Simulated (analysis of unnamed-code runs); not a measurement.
# Polaron hop: hole on Mn in RbMnF₄

In RbMnF₄ (P2₁/c) one electron was removed, and the hole traps itself on a Mn atom with the lattice distorted round it. The picture follows the energy (PBEsol+U, 48 atoms) while all atoms move in a straight line from the structure with the hole on one atom to that with it on another, 3.9 Å away, keeping the lowest state found at each point.

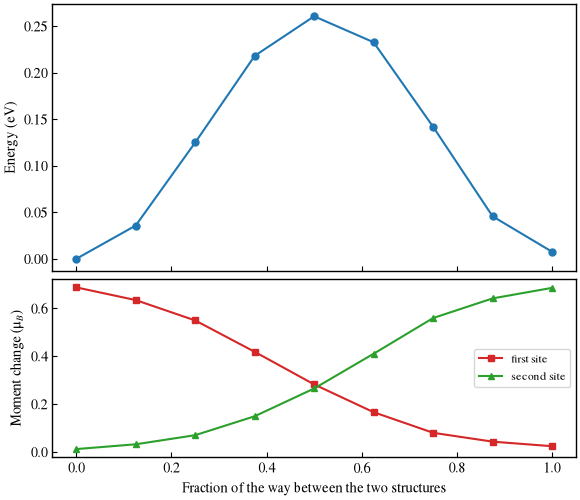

The energy rises to 0.26 eV halfway, and both ends are alike. At the start the hole sits on the first Mn atom, whose moment differs from that in the host by 0.69 μB; at the end it sits on the second. At the top both atoms share it (0.28 and 0.27 μB). The straight line between the structures isn't the lowest path, and only a few of its points were run, so this is a rough figure for the barrier. Both the trapping and the barrier depend on the U that was chosen. The host's structure is taken as given; whether RbMnF₄ has it at room conditions isn't tested.

Values given without a source come from calculations.

Wall times in the study that this comes from, which may hold more runs than are used here (PBEsol+U, spin-polarised, RbMnF4, cutoff 420 eV), all on 4 threads of AMD EPYC 7B13 (Zen 3), shared host:

| run | atoms | charge | k-mesh | runs | wall time |
| --- | --- | --- | --- | --- | --- |
| cell relaxation | 24 | 0 | 5×4×4 | 1 | 11 min |
| relaxation of atoms | 48 | 0 | 1×1×1 | 1 | 46 s |
| relaxation of atoms | 48 | +1 | 1×1×1 | 2 | 77 to 99 s each |
| SCF, from a saved state | 48 | +1 | 1×1×1 | 10 | 14 to 20 s each |
| SCF | 48 | +1 | 1×1×1 | 1 | 21 s |

Each time is that of one step. Some steps read the files of earlier runs, which need not all be listed here.
